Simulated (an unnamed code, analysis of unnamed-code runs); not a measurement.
# monolayer CaHBr with V_Ca, part 3 of 3

Question: what does V_Ca cost in monolayer CaHBr, which spin state does it take, and where do its states lie against the vacuum level? Model: a cell of 54 host atoms with 1 Ca taken out, with vacuum above and below.

unnamed code; plane-wave PAW DFT, PBE and PBE0; supercells relaxed in a periodic cell with vacuum, the primitive cell and the final single points with the Coulomb interaction cut along the normal.

So far. Step 4 (Band edges against the vacuum level): The band edges were searched for over the zone, on the density of this mesh. The valence top lies 6.85 eV and the conduction bottom 2.63 eV below the vacuum level: a gap of 4.22 eV. Step 5 (Relaxing the neutral defect): With the common shift of the atoms taken out, the largest displacement is 1.51 Å, and the sheet with its defect is 0.16 Å thicker than the perfect one.

## Step 6: Energies and states on the vacuum scale

Level of this step: plane-wave PAW DFT, PBE, Coulomb cut-off along the normal; single point of a defect in a monolayer on the structure relaxed with PBE (unnamed code).

Single points with the cut-off give energies without the images along the normal, and levels against the vacuum; the images in the plane remain.

The cell differs from the one that the last finished run ended in (c 19.000 → 38.000 Å).

q0.point.pbe/input.yaml reads:

```yaml
crystal:
  lattice:
    - [11.48911016, 0.0, 0.0]
    - [0.0, 11.48911016, 0.0]
    - [0.0, 0.0, 38.0]
  atoms:
    - { symbol: Ca, position: [0.0018429, -0.00117077, 0.53242643] }
    - { symbol: Ca, position: [0.17044659, 0.16796675, 0.4651811] }
[... 23 atom lines left out ...]
    - { symbol: H, position: [0.54892398, 0.44613066, 0.49929113] }
    - { symbol: H, position: [0.3205024, 0.4935728, 0.5056379] }
[... 1 atom line left out ...]
    - { symbol: Br, position: [0.33663458, 0.32670061, 0.43159667] }
[... 2 atom lines left out ...]
    - { symbol: H, position: [0.50707015, 0.68024046, 0.50565721] }
[... 12 atom lines left out ...]
    - { symbol: H, position: [0.58233305, 0.41338318, 0.48488405] }
[... 7 atom lines left out ...]
    - { symbol: Br, position: [0.67386217, 0.66382361, 0.43165976] }
  periodic: [true, true, false]
basis:
  ecutwfc: 420
  xc_grid: 2
hamiltonian:
  xc: pbe
kpoints:
  mp_grid: { grid: [2, 2, 1] }
scf:
  occupations: { method: fermi_dirac, width: 0.01 }
  max_iter: 100
output:
  forces: true
  eigenvalues: true
  eigenstates: { localisation: true }
  populations: true
  band_densities: [{ bands: [v1, v1] }, { bands: [c1, c1] }]
  write_density: true
  write_potential: true
  volumetric_format: npy
checkpoint:
  write: "../q0.point.pbe.run"
  compress: false
  write_wavefunctions: false
  write_every: 100000
```

Command:

```
$ dft run input.yaml --threads 4 --pin off --max-ram 10362MiB --backend cpu --events-out ev --progress --plain --runs-dir out
```

Numbers of over 12 decimals in the logs are rounded to 6 here.

Output:

```text
[...]
Crystal: 53 atoms, lattice volume = 5015.987 Å³
Basis set: ecut = 420 eV, 97983 PW (Γ), exchange–correlation on 160×160×512 points (8 copies of the dense FFT grid, shifted against one another)
Bands: 210, of which v1, the nominal top of the filled ones, is band 157 counted from 1 (156 counted from 0)
Symmetry: 1 space group operations
[...]
k-points: 4
[...]
SCF iter   1: F=—  HF=-81338.171985 eV  |F-HF|=—  |Δ(HF+E_count)|=         —  Δρ=7.56e-4  dr2=9.41e-2  ethr=1.77e-3  ⟨swp⟩=16.5  Hψ=6958  notcnv=0  defer=114
[...]
SCF iter   8: F=-81338.153249 eV  HF=-81338.153249 eV  |F-HF|=7.58e-8  |Δ(HF+E_count)|=   2.18e-7  Δρ=6.82e-7  dr2=2.28e-8  ethr=3.18e-11  ⟨swp⟩=39.2  Hψ=11913  notcnv=0
SCF 1 converged in 8 iterations: F = -81338.153249 eV  dr2 = 2.28e-8
[...]
SCF converged after 8 iterations
Free energy (F): -81338.153249 eV
[...]
Internal energy: -81338.153249 eV  (E = F + TS)
E sigma→0 (E₀):  -81338.153249 eV
Fermi energy:    -4.947745 eV
[...]
--- Forces (eV/Å), atoms counted from 1 ---
  atom   1  Ca     0.00027447    -0.00089889    -0.01375229
  atom   2  Ca     0.00149993     0.00072291    -0.01342262
  [... 5 atoms left out ...]
  atom   8  Ca     0.00248306     0.00168783    -0.01478442
  [... 17 atoms left out ...]
  atom  26  H      0.00063528     0.00000010     0.00185087
  atom  27  H      0.00206254     0.00033740     0.00624766
  [... 1 atom left out ...]
  atom  29  Br    -0.00150794    -0.00239834     0.00698738
  atom  30  Ca    -0.00159400     0.00258713    -0.01501218
  [... 1 atom left out ...]
  atom  32  H     -0.00001400    -0.00211095     0.00675184
  [... 2 atoms left out ...]
  atom  35  Br    -0.00057636    -0.00035061     0.00920509
  [... 9 atoms left out ...]
  atom  45  H      0.00236026    -0.00049575    -0.00222740
  [... 1 atom left out ...]
  atom  47  Br    -0.00182811     0.00281951     0.01287025
  [... 5 atoms left out ...]
  atom  53  Br     0.00177462     0.00198083     0.00750533
  max |Σ_I F_I| component: 4.18e-5 eV/Å
--- Band table (eV) ---
[...]
[... further k-points left out ...]
  ° read free of the cell's end (the report's vacuum.weakly_bound_levels)
--- Löwdin populations: 53 sites ---
  site symbol       q [e]
     0     Ca      8.4229
     1     Ca      8.4222
  [... 5 atoms left out ...]
     7     Ca      8.4171
  [... 17 atoms left out ...]
    25      H      1.0046
    26      H      1.6752
  [... 1 atom left out ...]
    28     Br      7.6502
    29     Ca      8.4107
  [... 1 atom left out ...]
    31      H      1.6752
  [... 2 atoms left out ...]
    34     Br      7.6464
  [... 9 atoms left out ...]
    44      H      0.9997
  [... 1 atom left out ...]
    46     Br      7.6339
  [... 5 atoms left out ...]
    52     Br      7.6501
  spilling = 0.014181 (of n_electrons = 314.000000)
--- Band densities, each state counted as filled ---
  window                                       electrons  max residual (eV)  cut levels
  bands: [v1, v1]                               2.000000             2.8e-9           0
  bands: [c1, c1]                               2.000000             3.5e-4           0
```

The job ended after 86 s (4 threads of Intel Xeon 6975P-C (Granite Rapids), shared host; peak memory 6.9 GiB; 5.4 min of CPU time).

With the cut-off the largest force on the relaxed structure is 0.018 eV/Å, so the structure stays at rest.

States next to the filling edge at the first k-point, on the run's own zero (eigenstates.tsv). The participation number counts the atoms that a state is spread over, of 53; bands count from 0.

| spin | band | energy (eV) | occupation | participation | largest share on | share |
| --- | --- | --- | --- | --- | --- | --- |
| both | 151 | -7.108 | 2.00 | 15.5 | Br35 | 0.13 |
| both | 152 | -7.057 | 2.00 | 26.3 | H38 | 0.07 |
| both | 153 | -7.042 | 2.00 | 10.6 | Br35 | 0.24 |
| both | 154 | -6.940 | 2.00 | 6.3 | Br35 | 0.29 |
| both | 155 | -6.802 | 2.00 | 8.1 | H27 | 0.22 |
| both | 156 | -6.742 | 2.00 | 10.9 | H32 | 0.20 |
| both | 157 | -3.174 | 0.00 | 12.0 | Ca42 | 0.21 |
| both | 158 | -2.630 | 0.00 | 28.3 | Ca43 | 0.08 |
| both | 159 | -2.470 | 0.00 | 19.3 | Ca42 | 0.12 |
| both | 160 | -2.386 | 0.00 | 12.7 | Ca42 | 0.23 |
| both | 161 | -2.287 | 0.00 | 26.7 | Ca37 | 0.10 |

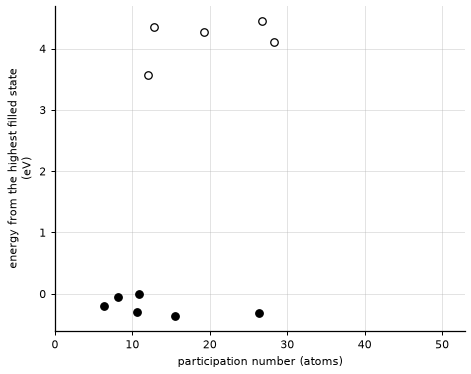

States next to the filling edge at the first k-point: energy against spread. Filled marks are occupied, open marks empty.

Under PBE at the first k-point of a 2×2×1 Γ-centred mesh, the highest filled state is spread over 11 of 53 atoms, and the lowest empty one, 3.57 eV above it, is spread over 12 of 53 atoms.

Valence electrons by atom (Löwdin), nearest atoms first, with the excess over far atoms of the same element, which can also hold differences between inequivalent host sites (the log counts sites from 0):

| atom | distance from the centre (Å) | electrons | excess |
| --- | --- | --- | --- |
| H26 | 1.52 | 1.005 | -0.675 |
| H45 | 1.55 | 1.000 | -0.680 |
| H27 | 2.56 | 1.675 | -0.004 |
| H32 | 2.57 | 1.675 | -0.004 |
| Br29 | 3.03 | 7.650 | 0.007 |
| Br53 | 3.04 | 7.650 | 0.006 |
| Br35 | 3.08 | 7.646 | 0.003 |
| Br47 | 3.20 | 7.634 | -0.010 |

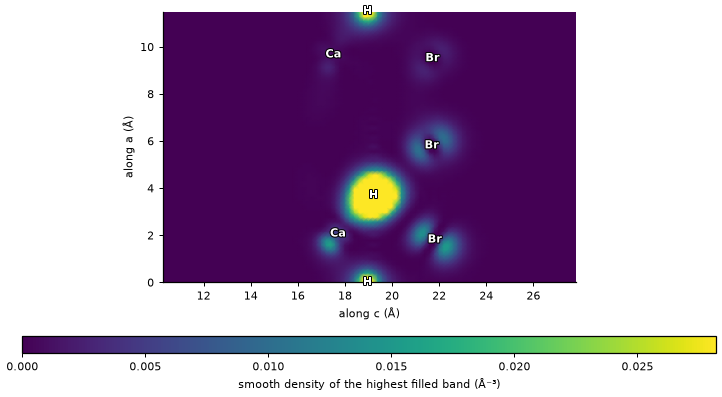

Smooth density of the highest filled band in the ca plane at fractional y = 0.500, through the centre, with atoms of Ca and H and Br within 0.45 Å of it. The far vacuum is left out of the map.

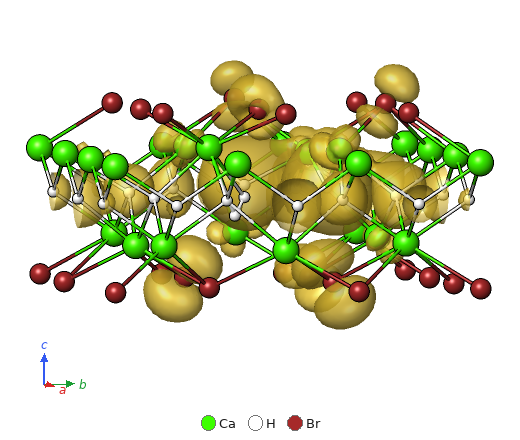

Surface of smooth density of the highest filled band = 0.0048 Å⁻³, which holds about 70 % of the integral of its size.

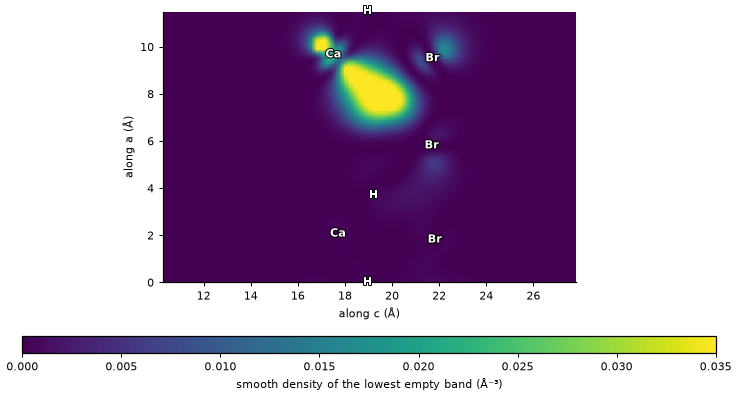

Smooth density of the lowest empty band in the ca plane at fractional y = 0.500, through the centre, with atoms of Ca and H and Br within 0.45 Å of it. The far vacuum is left out of the map.

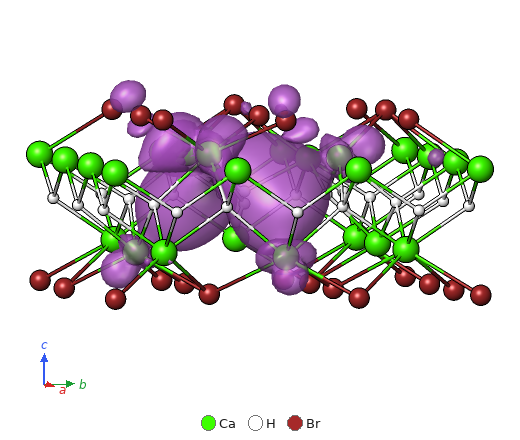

Surface of smooth density of the lowest empty band = 0.0076 Å⁻³, which holds about 70 % of the integral of its size.

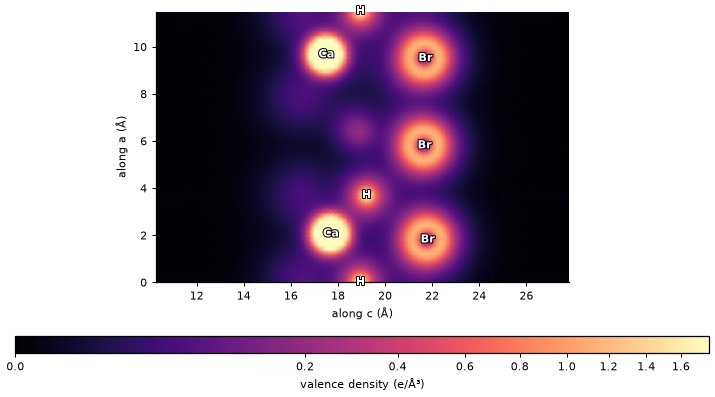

Valence density in the ca plane at fractional y = 0.500, through the centre, with atoms of Ca and H and Br within 0.45 Å of it. It is the smooth field of the valence electrons, not physical close to the nuclei. The colour scale is stretched toward low values. The far vacuum is left out of the map.

Formation energy from total energies, with Ca (fcc) as references:

| total moment (μB) | formation energy (eV) |
| --- | --- |
| 0 | 3.92 |

Levels in the gap that spread over about a quarter of the atoms at most (wider ones, and those within about 0.1 eV of an edge, are left out):

| spin | occupation | above the perfect sheet's valence top (eV) | atoms it spreads over |
| --- | --- | --- | --- |
| both | 2.00 | 0.11 | 10.9 |
| both | 0.00 | 3.68 | 12.0 |

## Step 7: The same structures under PBE0

PBE0 on the structures relaxed with PBE shows how much of the energy belongs to the functional at a fixed structure; lattice and atoms are not at rest under it. Exact exchange opens the gap and binds carriers more tightly; the cell is sampled at its zone centre alone, to afford it.

q0.point.pbe0/input.yaml, as its differences from q0.point.pbe/input.yaml of step 6:

```diff
@@ -24,5 +24,5 @@
 hamiltonian:
-  xc: pbe
+  xc: pbe0
 kpoints:
-  mp_grid: { grid: [2, 2, 1] }
+  mp_grid: { grid: [1, 1, 1] }
 scf:
@@ -33,10 +33,4 @@
   eigenvalues: true
-  eigenstates: { localisation: true }
-  populations: true
-  band_densities: [{ bands: [v1, v1] }, { bands: [c1, c1] }]
-  write_density: true
-  write_potential: true
-  volumetric_format: npy
 checkpoint:
-  write: "../q0.point.pbe.run"
+  write: "../q0.point.pbe0.run"
   compress: false
```

Output:

```text
[...]
Crystal: 53 atoms, lattice volume = 5015.987 Å³
Basis set: ecut = 420 eV, 97983 PW (Γ), exchange–correlation on 160×160×512 points (8 copies of the dense FFT grid, shifted against one another)
Bands: 210, of which v1, the nominal top of the filled ones, is band 157 counted from 1 (156 counted from 0)
Symmetry: 1 space group operations
[...]
k-points: 1
[...]
SCF iter   1: F=—  HF=-81337.645692 eV  |F-HF|=—  |Δ(HF+E_count)|=         —  Δρ=8.97e-4  dr2=1.14e-1  ethr=1.77e-3  ⟨swp⟩=20.0  Hψ=1492  notcnv=3
[...]
SCF iter   4: F=-81337.631324 eV  HF=-81337.630743 eV  |F-HF|=5.81e-4  |Δ(HF+E_count)|=   1.15e-3  Δρ=1.00e-4  dr2=4.98e-4  ethr=1.16e-6  ⟨swp⟩=10.0  Hψ=691  notcnv=0  defer=12
SCF 1 stopped early in 4 iterations: F = -81337.631324 eV  dr2 = 4.98e-4
[...]
E sigma→0 (E₀):  -81391.686296 eV
Fermi energy:    -5.159675 eV
[...]
--- Forces (eV/Å), atoms counted from 1 ---
  atom   1  Ca     0.00436334    -0.00503065     0.03736464
  atom   2  Ca     0.00497873     0.00934848    -0.07548891
  [... 5 atoms left out ...]
  atom   8  Ca     0.02544460     0.00435462    -0.06885442
  [... 17 atoms left out ...]
  atom  26  H      0.11113772    -0.10791256    -0.16254531
  atom  27  H      0.01656513    -0.00280536     0.01666371
  [... 1 atom left out ...]
  atom  29  Br    -0.02836083    -0.04521328     0.07931181
  atom  30  Ca    -0.00302246     0.00395325     0.01228939
  [... 1 atom left out ...]
  atom  32  H      0.00302971    -0.01673414     0.01707039
  [... 2 atoms left out ...]
  atom  35  Br    -0.04111971     0.04020701     0.07938396
  [... 9 atoms left out ...]
  atom  45  H     -0.10862098     0.10848370     0.16284637
  [... 1 atom left out ...]
  atom  47  Br     0.03381335    -0.03288274     0.07620159
  [... 5 atoms left out ...]
  atom  53  Br     0.04481228     0.02912846     0.07947345
  max |Σ_I F_I| component: 8.49e-5 eV/Å
--- Band table (eV) ---
[...]
the weakly bound empty levels are not read free of the cell's end (exact_exchange)
[key lines of the parts left out:]
Free energy (F): -81391.686296 eV
```

Wall time 3.3 min (4 threads); peak memory 7.1 GiB.

Formation energy from total energies, with Ca (fcc) as references:

| total moment (μB) | formation energy (eV) |
| --- | --- |
| 0 | 4.22 |

Against PBE the formation energy goes from 3.92 to 4.22 eV; the hybrid's k-points are coarser too.

## Step 8: Results

| Quantity | Value |
| --- | --- |
| valence top of the perfect sheet below vacuum | 6.85 eV |
| gap of the perfect sheet (PBE) | 4.22 eV |
| largest displacement, common shift taken out | 1.51 Å |
| atoms nearest to the centre | H 1.52, H 1.55, H 2.56, H 2.57, Br 3.03, Br 3.04, Br 3.08 Å |
| formation energy, elements as references (PBE) | 3.92 eV |
| formation energy, elements as references (PBE0) | 4.22 eV |
| moment of the lowest state among those obtained | 0 μB |
| levels over 0.1 eV inside the gap, on about a quarter of the atoms or fewer | 2 |

What this shows: Under PBE the neutral defect costs 3.92 eV against the perfect sheet and the elements' reference phases, without spin polarisation, the only state obtained. No energy on this scale was obtained at 2 μB, so a lower state may exist and the spin state is open. 2 localised Kohn–Sham levels lie inside the gap, counting those on about a quarter of the atoms or fewer and clear of the band edges; the highest filled one is 0.11 eV above the valence top; the lowest empty one is 0.54 eV below the conduction bottom. Across PBE and PBE0 the formation energy spans 0.30 eV on one structure. Not obtained: relaxation, charge 0 at 2 μB (not converged). Keep in mind: the images lie 11.5 Å apart in the plane; Kohn–Sham levels are not transition levels, and excitons, strong in sheets, are left out; a free-standing sheet, no substrate.

[Logs are printed without paths, hosts, clocks, repeated set-up lines and the standing remarks that a program may print on its own settings, such as how far it seeks lower states.]

[Hosts, paths, dates, database ids (printed as entryN), source tags and the programs' standing remarks are cut or masked in the printed files.]

[Maps of the electrostatic potential energy from the unnamed code leave out the sawtooth potential of an applied field or a dipole correction, so their vacuum need not be flat.]
